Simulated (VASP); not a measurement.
# Gap of Germanium, level by level, part 2 of 4

How far up the ladder of functionals must one climb to get the gap of Germanium right? LASPH is on for some levels and off for others; the table marks which. The start is a cell from a database of measured crystal structures.

VASP 6.6.1, plane waves and PAW; the level of theory is named at each step.

So far. Step 2 (Bands with LDA, k 4×4×4): There is no gap at this level: valence and conduction bands touch or overlap by little. Experiment finds 0.66 eV. Step 3 (Bands with PBEsol, k 4×4×4): There is no gap at this level: valence and conduction bands touch or overlap by little. Experiment finds 0.66 eV.

### Step 4. Bands with PBE, k 4×4×4

This step: PBE; plane waves and PAW (Ge_d) (VASP 6.6.1).

PBE, the usual starting point, adds the gradient of the density.

Input file INCAR:

```
SYSTEM = Ge
PREC = Accurate
ENCUT = 410
EDIFF = 1E-06
NELM = 100
ISMEAR = 0
SIGMA = 0.02
LREAL = .FALSE.
ALGO = Normal
GGA = PE
NBANDS = 26
LORBIT = 11
LWAVE = .FALSE.
LCHARG = .FALSE.
KPAR = 4
```

Input file POSCAR:

```
Ge
1.0
    0.0000000000      2.8289100000      2.8289100000
    2.8289100000      0.0000000000      2.8289100000
    2.8289100000      2.8289100000      0.0000000000
Ge
2
Direct
    0.0000000000      0.0000000000      0.0000000000
    0.2500000000      0.2500000000      0.2500000000
```

Input file KPOINTS:

```
Automatic mesh
0
Gamma
4 4 4
0 0 0
```

Input file KPOINTS_OPT:

```
Line mode
16
Line-mode
Reciprocal
  0.00000000   0.00000000   0.00000000 GAMMA
  0.50000000   0.00000000   0.50000000 X

  0.50000000   0.00000000   0.50000000 X
  0.50000000   0.25000000   0.75000000 W

  0.50000000   0.25000000   0.75000000 W
  0.37500000   0.37500000   0.75000000 K

  0.37500000   0.37500000   0.75000000 K
  0.00000000   0.00000000   0.00000000 GAMMA

  0.00000000   0.00000000   0.00000000 GAMMA
  0.50000000   0.50000000   0.50000000 L

  0.50000000   0.50000000   0.50000000 L
  0.62500000   0.25000000   0.62500000 U

  0.62500000   0.25000000   0.62500000 U
  0.50000000   0.25000000   0.75000000 W

  0.50000000   0.25000000   0.75000000 W
  0.50000000   0.50000000   0.50000000 L

  0.50000000   0.50000000   0.50000000 L
  0.37500000   0.37500000   0.75000000 K

  0.62500000   0.25000000   0.62500000 U
  0.50000000   0.00000000   0.50000000 X
```

PAW data sets: Ge_d (PBE family, release 64).

Started as:

```
$ mpirun -np 4 vasp_std
```

The program printed:

```text
[banner, memory and clock lines left out]
running    4 mpi-ranks, on    1 nodes
[...]
LDA part: xc-table for (Slater+PW92), standard interpolation
 POSCAR, INCAR and KPOINTS ok, starting setup
[...]
entering main loop
       N       E                     dE             d eps       ncg     rms          rms(c)
DAV:   1     0.173812830830E+03    0.17381E+03   -0.11535E+04   516   0.264E+03
DAV:   2     0.165728492389E+02   -0.15724E+03   -0.14981E+03   424   0.471E+02
DAV:   3    -0.811607059643E+01   -0.24689E+02   -0.24455E+02   466   0.112E+02
DAV:   4    -0.883735971177E+01   -0.72129E+00   -0.72080E+00   464   0.217E+01
[...]
DAV:  10    -0.874888449241E+01   -0.30899E-04   -0.51882E-05   464   0.813E-02    0.745E-03
DAV:  11    -0.874888632359E+01   -0.18312E-05   -0.81108E-06   456   0.384E-02    0.153E-03
DAV:  12    -0.874888663211E+01   -0.30852E-06   -0.20755E-07   336   0.325E-03
   1 F= -.87488866E+01 E0= -.87487779E+01  d E =-.217471E-03
 Start KPOINTS_OPT (optional k-point list driver)
k-point batch [1-8\160]
       N       E                     dE             ncg
DAV:   1    -0.157518501691E+04   -0.27762E+04      526
DAV:   2    -0.286729131789E+04   -0.12921E+04      424
DAV:   3    -0.307531894975E+04   -0.20803E+03      424
DAV:   4    -0.308086529164E+04   -0.55463E+01      444
DAV:   5    -0.308093828076E+04   -0.72989E-01      446
DAV:   6    -0.308093990798E+04   -0.16272E-02      444
DAV:   7    -0.308093996339E+04   -0.55416E-04      462
DAV:   8    -0.308093996528E+04   -0.18843E-05      394
DAV:   9    -0.308093996535E+04   -0.77624E-07      260
[...]
k-point batch [153-160\160]
       N       E                     dE             ncg
DAV:   1    -0.172187362700E+04   -0.88143E+04      530
DAV:   2    -0.299593816600E+04   -0.12741E+04      416
DAV:   3    -0.319795926206E+04   -0.20202E+03      516
DAV:   4    -0.320386581910E+04   -0.59066E+01      442
DAV:   5    -0.320394365738E+04   -0.77838E-01      512
DAV:   6    -0.320394545775E+04   -0.18004E-02      448
DAV:   7    -0.320394552210E+04   -0.64348E-04      510
DAV:   8    -0.320394552469E+04   -0.25879E-05      364
DAV:   9    -0.320394552480E+04   -0.10924E-06      254
```

Run time: 39 s. Hardware: 4 MPI ranks of Intel Xeon Platinum 8375C at 2.90GHz (Ice Lake), shared host; peak memory 0.58 GiB.

From OUTCAR (step 4):

```text
  Total        0.9291166      0.9291166      0.9291166     -0.0000000     -0.0000000     -0.0000000
  in kB       32.8770943     32.8770943     32.8770943     -0.0000000     -0.0000000     -0.0000000
  external PRESSURE =      32.8770943 kB  Pullay stress =       0.0000000 kB

  FREE ENERGIE OF THE ION-ELECTRON SYSTEM (eV)
  ---------------------------------------------------
  free  energy   TOTEN  =        -8.7488866321 eV

  energy  without entropy=       -8.7486691609  energy(sigma->0) =       -8.74877790

[... 3 parts as in an earlier step ...]

[... 1 further part left out ...]
[key lines of the parts left out:]
E-fermi :   5.0578
```

Spin-orbit coupling is off here; it would split degenerate levels, and it lifts a valence top of Ge p states by about 0.1 eV. At this level the cell is under a pressure of 3.3 GPa, so at these settings it is away from equilibrium.

Electronic bands along the path, in eV, zero at the valence-band top; v1 is the highest filled band, c1 the lowest empty one:

| point | v4 | v3 | v2 | v1 | c1 | c2 | c3 | c4 |
| --- | --- | --- | --- | --- | --- | --- | --- | --- |
| Γ | -12.77 | 0.00 | 0.00 | 0.00 | 0.04 | 2.54 | 2.54 | 2.54 |
| X | -8.89 | -8.89 | -3.08 | -3.08 | 0.75 | 0.75 | 9.51 | 9.51 |
| W | -8.79 | -8.79 | -3.91 | -3.91 | 4.32 | 4.32 | 4.72 | 4.72 |
| K | -9.36 | -8.30 | -4.34 | -2.64 | 1.16 | 4.08 | 7.21 | 7.37 |
| Γ | -12.77 | 0.00 | 0.00 | 0.00 | 0.04 | 2.54 | 2.54 | 2.54 |
| L | -10.68 | -7.60 | -1.41 | -1.41 | 0.18 | 3.73 | 3.73 | 7.14 |
| U | -9.36 | -8.30 | -4.34 | -2.64 | 1.16 | 4.08 | 7.21 | 7.37 |
| W | -8.79 | -8.79 | -3.91 | -3.91 | 4.32 | 4.32 | 4.72 | 4.72 |
| L | -10.68 | -7.60 | -1.41 | -1.41 | 0.18 | 3.73 | 3.73 | 7.14 |
| K | -9.36 | -8.30 | -4.34 | -2.64 | 1.16 | 4.08 | 7.21 | 7.37 |
| jump to U | -9.36 | -8.30 | -4.34 | -2.64 | 1.16 | 4.08 | 7.21 | 7.37 |
| X | -8.89 | -8.89 | -3.08 | -3.08 | 0.75 | 0.75 | 9.51 | 9.51 |

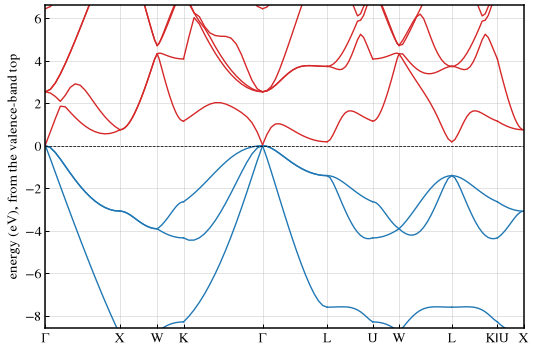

Electronic bands along the path; lines of filled and empty bands in two colours.

The gap is 0.04 eV, direct at Γ. LDA gave none; the cost is about the same. The gap lies -0.62 eV from the measured 0.66 eV, which is an indirect one, so the kind of gap is wrong too.

### Step 5. Bands with r2SCAN, k 4×4×4

This step: r2SCAN; plane waves and PAW (Ge_d) (VASP 6.6.1).

r2SCAN adds the kinetic-energy density, costs more than a GGA and is run with LASPH.

INCAR, as its differences from that of step 4:

```diff
@@ -9,3 +9,4 @@
 ALGO = Normal
-GGA = PE
+METAGGA = R2SCAN
+LASPH = .TRUE.
 NBANDS = 26
```

POSCAR is that of step 4.

KPOINTS is that of step 4.

KPOINTS_OPT is that of step 4.

Started as:

```
$ mpirun -np 4 vasp_std
```

The program printed:

```text
[banner, memory and clock lines left out]
running    4 mpi-ranks, on    1 nodes
[...]
[... a notice as in an earlier step ...]

 LDA part: xc-table for (None), standard interpolation
 POSCAR, INCAR and KPOINTS ok, starting setup
[...]
entering main loop
       N       E                     dE             d eps       ncg     rms          rms(c)
DAV:   1     0.156845331122E+03    0.15685E+03   -0.11801E+04   516   0.271E+03
DAV:   2    -0.409003905949E+01   -0.16094E+03   -0.15335E+03   424   0.483E+02
DAV:   3    -0.294285070986E+02   -0.25338E+02   -0.25096E+02   468   0.115E+02
DAV:   4    -0.301787368832E+02   -0.75023E+00   -0.74978E+00   466   0.224E+01
[...]
DAV:  13    -0.274935328065E+02   -0.21445E-05   -0.41188E-07   330   0.897E-03    0.989E-04
DAV:  14    -0.274935341599E+02   -0.13534E-05   -0.22889E-07   244   0.691E-03    0.908E-04
DAV:  15    -0.274935340545E+02    0.10542E-06   -0.53641E-08   240   0.233E-03
   1 F= -.27493534E+02 E0= -.27493534E+02  d E =-.562539E-47
 Start KPOINTS_OPT (optional k-point list driver)
k-point batch [1-8\160]
       N       E                     dE             ncg
DAV:   1    -0.168494180853E+04   -0.28860E+04      526
DAV:   2    -0.302265779376E+04   -0.13377E+04      424
DAV:   3    -0.323633736643E+04   -0.21368E+03      424
DAV:   4    -0.324207636052E+04   -0.57390E+01      446
DAV:   5    -0.324215530755E+04   -0.78947E-01      444
DAV:   6    -0.324215721259E+04   -0.19050E-02      444
DAV:   7    -0.324215727947E+04   -0.66881E-04      442
DAV:   8    -0.324215728226E+04   -0.27914E-05      410
DAV:   9    -0.324215728237E+04   -0.11631E-06      276
[...]
k-point batch [153-160\160]
       N       E                     dE             ncg
DAV:   1    -0.183277613672E+04   -0.89252E+04      532
DAV:   2    -0.315743353129E+04   -0.13247E+04      416
DAV:   3    -0.336513016368E+04   -0.20770E+03      516
DAV:   4    -0.337117663472E+04   -0.60465E+01      446
DAV:   5    -0.337125899018E+04   -0.82355E-01      500
DAV:   6    -0.337126103506E+04   -0.20449E-02      456
DAV:   7    -0.337126111109E+04   -0.76035E-04      490
DAV:   8    -0.337126111439E+04   -0.32984E-05      396
DAV:   9    -0.337126111453E+04   -0.14208E-06      244
```

The job ended after 2.7 min (4 MPI ranks; peak memory 0.6 GiB; 10 min of CPU time).

Parts of OUTCAR (step 5):

```text
  Total        0.1164545      0.1164545      0.1164545     -0.0000000     -0.0000000     -0.0000000
  in kB        4.1207806      4.1207806      4.1207806     -0.0000000     -0.0000000     -0.0000000
  external PRESSURE =       4.1207806 kB  Pullay stress =       0.0000000 kB

  FREE ENERGIE OF THE ION-ELECTRON SYSTEM (eV)
  ---------------------------------------------------
  free  energy   TOTEN  =       -27.4935340545 eV

  energy  without entropy=      -27.4935340545  energy(sigma->0) =      -27.49353405

[... 3 parts as in an earlier step ...]

[... 1 further part left out ...]
[key lines of the parts left out:]
E-fermi :   5.0378
```

The electronic bands at the labelled points (eV, zero at the valence-band top; v1 is the highest filled band, c1 the lowest empty one):

```
    point     v3     v2     v1    c1    c2     c3     c4
        Γ   0.00   0.00   0.00  0.41  2.70   2.70   2.70
        X  -9.21  -3.23  -3.23  0.96  0.96  10.10  10.10
        W  -9.11  -4.06  -4.06  4.67  4.67   5.04   5.04
        K  -8.59  -4.51  -2.77  1.38  4.41   7.71   7.81
        Γ   0.00   0.00   0.00  0.41  2.70   2.70   2.70
        L  -7.87  -1.49  -1.49  0.44  3.99   3.99   7.63
        U  -8.59  -4.51  -2.77  1.38  4.41   7.71   7.81
        W  -9.11  -4.06  -4.06  4.67  4.67   5.04   5.04
        L  -7.87  -1.49  -1.49  0.44  3.99   3.99   7.63
        K  -8.59  -4.51  -2.77  1.38  4.41   7.71   7.81
jump to U  -8.59  -4.51  -2.77  1.38  4.41   7.71   7.81
        X  -9.21  -3.23  -3.23  0.96  0.96  10.10  10.10
```

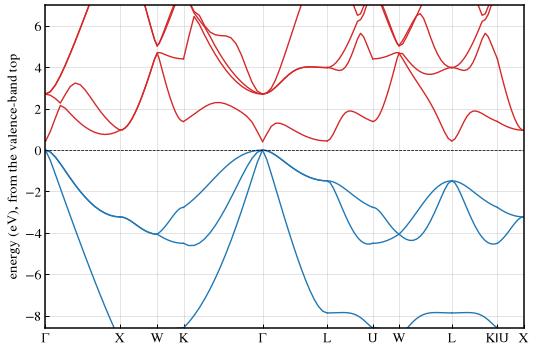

Electronic bands along the path; lines of filled and empty bands in two colours.

The gap is 0.41 eV, direct at Γ. LDA gave none; this run took 4.7 times the core time. The gap lies -0.25 eV from the measured 0.66 eV, which is an indirect one, so the kind of gap is wrong too.

### Step 6. Bands with TB-mBJ, k 4×4×4

This step: TB-mBJ; plane waves and PAW (Ge_d) (VASP 6.6.1).

TB-mBJ is a local potential fitted to gaps: it costs far less than a hybrid but gives no energy.

INCAR, as its differences from that of step 5:

```diff
@@ -4,3 +4,3 @@
 EDIFF = 1E-06
-NELM = 100
+NELM = 150
 ISMEAR = 0
@@ -9,3 +9,3 @@
 ALGO = Normal
-METAGGA = R2SCAN
+METAGGA = MBJ
 LASPH = .TRUE.
```

POSCAR is that of step 5.

KPOINTS is that of step 5.

KPOINTS_OPT is that of step 5.

Started as:

```
$ mpirun -np 4 vasp_std
```

The program printed:

```text
[... set-up lines as in an earlier step ...]
 entering main loop
       N       E                     dE             d eps       ncg     rms          rms(c)
DAV:   1     0.396941552800E+03    0.39694E+03   -0.11243E+04   516   0.257E+03
DAV:   2     0.243538215536E+03   -0.15340E+03   -0.14609E+03   416   0.461E+02
DAV:   3     0.219894478288E+03   -0.23644E+02   -0.23400E+02   476   0.109E+02
DAV:   4     0.219239642315E+03   -0.65484E+00   -0.65445E+00   462   0.206E+01
[...]
DAV:  37     0.219882170344E+03    0.30978E-05   -0.58815E-10   226   0.213E-04    0.164E-05
DAV:  38     0.219882164290E+03   -0.60537E-05   -0.16008E-10   226   0.960E-05    0.115E-05
DAV:  39     0.219882163945E+03   -0.34502E-06   -0.62285E-11   226   0.652E-05
   1 F= 0.21988216E+03 E0= 0.21988216E+03  d E =-.646622E-50
 Start KPOINTS_OPT (optional k-point list driver)
k-point batch [1-8\160]
       N       E                     dE             ncg
DAV:   1    -0.158738790302E+04   -0.27884E+04      526
DAV:   2    -0.288550415711E+04   -0.12981E+04      424
DAV:   3    -0.309020363949E+04   -0.20470E+03      424
DAV:   4    -0.309582375098E+04   -0.56201E+01      446
DAV:   5    -0.309592891928E+04   -0.10517E+00      446
DAV:   6    -0.309593255910E+04   -0.36398E-02      454
DAV:   7    -0.309593273095E+04   -0.17185E-03      464
DAV:   8    -0.309593273980E+04   -0.88560E-05      438
DAV:   9    -0.309593274023E+04   -0.42548E-06      264
[...]
k-point batch [153-160\160]
       N       E                     dE             ncg
DAV:   1    -0.173010282211E+04   -0.88226E+04      530
DAV:   2    -0.301369566858E+04   -0.12836E+04      416
DAV:   3    -0.321123009418E+04   -0.19753E+03      518
DAV:   4    -0.321716541826E+04   -0.59353E+01      454
DAV:   5    -0.321727537963E+04   -0.10996E+00      502
DAV:   6    -0.321727944929E+04   -0.40697E-02      480
DAV:   7    -0.321727966097E+04   -0.21168E-03      544
DAV:   8    -0.321727966704E+04   -0.60655E-05      400
DAV:   9    -0.321727966731E+04   -0.27187E-06      246
```

Elapsed: 95 s, on 4 MPI ranks; peak memory 0.59 GiB.

From OUTCAR (step 6):

```text
  Total     -212.6190811   -212.6190811   -212.6190811     -0.0000000      0.0000000     -0.0000000
  in kB    -7523.5953781  -7523.5953781  -7523.5953781     -0.0000000      0.0000000     -0.0000000
  external PRESSURE =   -7523.5953781 kB  Pullay stress =       0.0000000 kB

 POSITION                                       TOTAL-FORCE (eV/Angst)
 -----------------------------------------------------------------------------------
      0.00000      0.00000      0.00000        -0.000000     -0.000000     -0.000000
      1.41446      1.41446      1.41446         0.000000      0.000000      0.000000
 -----------------------------------------------------------------------------------
    total drift:                                0.000000      0.000000      0.000000

  FREE ENERGIE OF THE ION-ELECTRON SYSTEM (eV)
  ---------------------------------------------------
  free  energy   TOTEN  =       219.8821639455 eV

  energy  without entropy=      219.8821639455  energy(sigma->0) =      219.88216395

[... 2 parts as in an earlier step ...]

[... 1 further part left out ...]
[key lines of the parts left out:]
E-fermi :   5.3118
```

This functional is a potential without an energy, so its energies, forces and stress mean nothing and are not read.

The electronic bands at the labelled points (eV, zero at the valence-band top; v1 is the highest filled band, c1 the lowest empty one):

```
    point      v4     v3     v2     v1    c1    c2     c3     c4
        Γ  -12.59   0.00   0.00   0.00  0.83  2.85   2.85   2.85
        X   -8.68  -8.68  -2.98  -2.98  1.29  1.29  10.08  10.08
        W   -8.59  -8.59  -3.72  -3.71  4.77  4.77   5.12   5.12
        K   -9.17  -8.09  -4.12  -2.55  1.68  4.52   7.75   7.78
        Γ  -12.59   0.00   0.00   0.00  0.83  2.85   2.85   2.85
        L  -10.51  -7.35  -1.36  -1.36  0.78  4.06   4.06   7.88
        U   -9.17  -8.09  -4.12  -2.55  1.68  4.52   7.75   7.78
        W   -8.59  -8.59  -3.72  -3.71  4.77  4.77   5.12   5.12
        L  -10.51  -7.35  -1.36  -1.36  0.78  4.06   4.06   7.88
        K   -9.17  -8.09  -4.12  -2.55  1.68  4.52   7.75   7.78
jump to U   -9.17  -8.09  -4.12  -2.55  1.68  4.52   7.75   7.78
        X   -8.68  -8.68  -2.98  -2.98  1.29  1.29  10.08  10.08
```

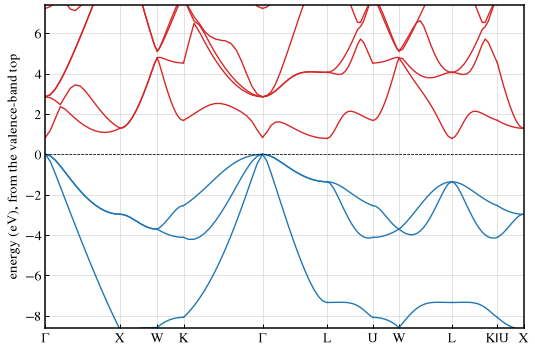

Electronic bands along the path; lines of filled and empty bands in two colours.

The gap is 0.78 eV, indirect. LDA gave none; this run took 2.8 times the core time. The gap lies +0.12 eV from the measured 0.66 eV.

### Step 7. Bands with SCAN, k 4×4×4

This step: SCAN; plane waves and PAW (Ge_d) (VASP 6.6.1).

SCAN adds the kinetic-energy density; it is numerically more delicate than r2SCAN.

INCAR, as its differences from that of step 6:

```diff
@@ -4,3 +4,3 @@
 EDIFF = 1E-06
-NELM = 150
+NELM = 100
 ISMEAR = 0
@@ -9,3 +9,3 @@
 ALGO = Normal
-METAGGA = MBJ
+METAGGA = SCAN
 LASPH = .TRUE.
```

POSCAR is that of step 6.

KPOINTS is that of step 6.

KPOINTS_OPT is that of step 6.

Started as:

```
$ mpirun -np 4 vasp_std
```

The program printed:

```text
[... set-up lines as in an earlier step ...]
 entering main loop
       N       E                     dE             d eps       ncg     rms          rms(c)
DAV:   1     0.148530041029E+03    0.14853E+03   -0.11815E+04   518   0.270E+03
DAV:   2    -0.140356947084E+02   -0.16257E+03   -0.15486E+03   424   0.486E+02
DAV:   3    -0.396907531269E+02   -0.25655E+02   -0.25410E+02   466   0.116E+02
DAV:   4    -0.404560828919E+02   -0.76533E+00   -0.76469E+00   464   0.227E+01
[...]
DAV:  13    -0.378589657696E+02   -0.30458E-05   -0.89750E-07   378   0.751E-03    0.429E-04
DAV:  14    -0.378589647551E+02    0.10144E-05   -0.72016E-08   242   0.355E-03    0.236E-04
DAV:  15    -0.378589653526E+02   -0.59750E-06   -0.10314E-08   244   0.107E-03
   1 F= -.37858965E+02 E0= -.37858965E+02  d E =-.559693E-12
 Start KPOINTS_OPT (optional k-point list driver)
k-point batch [1-8\160]
       N       E                     dE             ncg
DAV:   1    -0.169882322773E+04   -0.28999E+04      526
DAV:   2    -0.303714939639E+04   -0.13383E+04      424
DAV:   3    -0.325147522383E+04   -0.21433E+03      424
DAV:   4    -0.325726409189E+04   -0.57889E+01      446
DAV:   5    -0.325734128042E+04   -0.77189E-01      446
DAV:   6    -0.325734306105E+04   -0.17806E-02      444
DAV:   7    -0.325734312145E+04   -0.60401E-04      454
DAV:   8    -0.325734312393E+04   -0.24811E-05      418
DAV:   9    -0.325734312403E+04   -0.95506E-07      260
[...]
k-point batch [153-160\160]
       N       E                     dE             ncg
DAV:   1    -0.184497729728E+04   -0.89375E+04      532
DAV:   2    -0.316967171598E+04   -0.13247E+04      416
DAV:   3    -0.337899253591E+04   -0.20932E+03      516
DAV:   4    -0.338513117428E+04   -0.61386E+01      442
DAV:   5    -0.338521277368E+04   -0.81599E-01      502
DAV:   6    -0.338521473616E+04   -0.19625E-02      462
DAV:   7    -0.338521480775E+04   -0.71590E-04      490
DAV:   8    -0.338521481079E+04   -0.30444E-05      400
DAV:   9    -0.338521481093E+04   -0.14067E-06      250
```

Run time: 2.5 min. Hardware: 4 MPI ranks; peak memory 0.6 GiB.

From OUTCAR (step 7):

```text
  Total       -0.0698483     -0.0698483     -0.0698483      0.0000000      0.0000000      0.0000000
  in kB       -2.4716031     -2.4716031     -2.4716031      0.0000000      0.0000000      0.0000000
  external PRESSURE =      -2.4716031 kB  Pullay stress =       0.0000000 kB

  FREE ENERGIE OF THE ION-ELECTRON SYSTEM (eV)
  ---------------------------------------------------
  free  energy   TOTEN  =       -37.8589653526 eV

  energy  without entropy=      -37.8589653526  energy(sigma->0) =      -37.85896535

[... 3 parts as in an earlier step ...]

[... 1 further part left out ...]
[key lines of the parts left out:]
E-fermi :   4.8676
```

The electronic bands at the labelled points (eV, zero at the valence-band top; v1 is the highest filled band, c1 the lowest empty one):

```
    point     v3     v2     v1    c1    c2    c3    c4
        Γ   0.00   0.00   0.00  0.19  2.71  2.71  2.71
        X  -9.21  -3.19  -3.19  0.91  0.91  9.95  9.95
        W  -9.11  -4.03  -4.02  4.60  4.60  4.99  4.99
        K  -8.60  -4.47  -2.73  1.33  4.34  7.58  7.74
        Γ   0.00   0.00   0.00  0.19  2.71  2.71  2.71
        L  -7.86  -1.47  -1.47  0.33  3.98  3.98  7.46
        U  -8.60  -4.47  -2.73  1.33  4.34  7.58  7.74
        W  -9.11  -4.03  -4.02  4.60  4.60  4.99  4.99
        L  -7.86  -1.47  -1.47  0.33  3.98  3.98  7.46
        K  -8.60  -4.47  -2.73  1.33  4.34  7.58  7.74
jump to U  -8.60  -4.47  -2.73  1.33  4.34  7.58  7.74
        X  -9.21  -3.19  -3.19  0.91  0.91  9.95  9.95
```

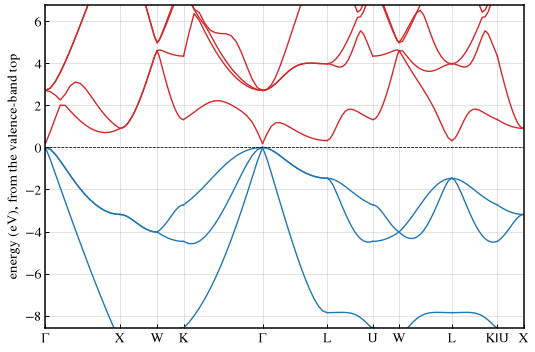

Electronic bands along the path; lines of filled and empty bands in two colours.

The gap is 0.19 eV, direct at Γ. LDA gave none; this run took 4.4 times the core time. The gap lies -0.47 eV from the measured 0.66 eV, which is an indirect one, so the kind of gap is wrong too.

[end of part 2 of 4]

[Lines on the potential files, build, host, timing and source positions are cut from VASP's logs without a mark.]

[Logs are printed without paths, hosts, clocks, repeated set-up lines and the standing remarks that a program may print on its own settings, such as how far it seeks lower states.]

[Hosts, paths, dates, database ids (printed as entryN), source tags and the programs' standing remarks are cut or masked in the printed files.]

[A measured line is paired with the nearest computed mode of its activity, which favours agreement.]

[In band tables of VASP the shares of atoms and orbitals are scaled to a sum of 1 inside the atoms' spheres.]
